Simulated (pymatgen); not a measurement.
# Diffraction lines of EuCoGe₃

EuCoGe₃ is tetragonal, space group I4mm (No. 107). What is shown is a simulation from the crystal structure: Cu Kα₁ radiation (1.5406 Å), from 10° to 55°, kinematic theory, the atoms at rest. Lines under 1 % of the strongest are left out.

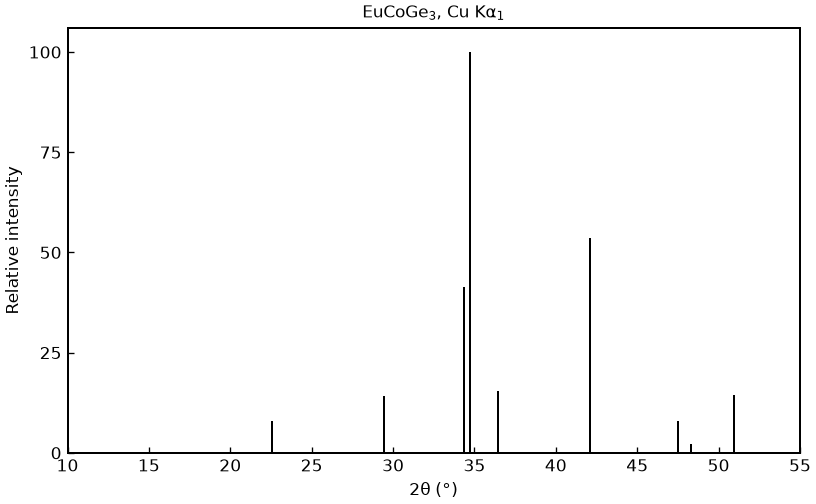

**Where would the line at 42.10° stand with Mo Kα radiation (0.71073 Å)?** The spacing stays at 2.144 Å, so sin θ = 0.71073 / (2 × 2.144) = 0.1657 and 2θ = 19.1°.

**(200) stands at 42.10° and (004) at 36.42°. What are a and c of this tetragonal cell?** (200) gives a = d√(h² + k²) = 2.144 × 2.000 = 4.29 Å; (004) gives c = 4d = 4 × 2.465 = 9.86 Å.

**How many lines reach a fifth of the strongest?** Three: at 34.4°, 34.7° and 42.1°.

**What d belongs to the highest line, at 2θ = 34.70°?** d = λ / (2 sin θ) = 1.5406 / (2 × sin 17.350°) = 2.583 Å; the planes are (112).

Cost of the run (pymatgen, X-ray powder pattern, EuCoGe3): 1.5 s of wall time on 1 thread of Arm Neoverse V1, shared host.
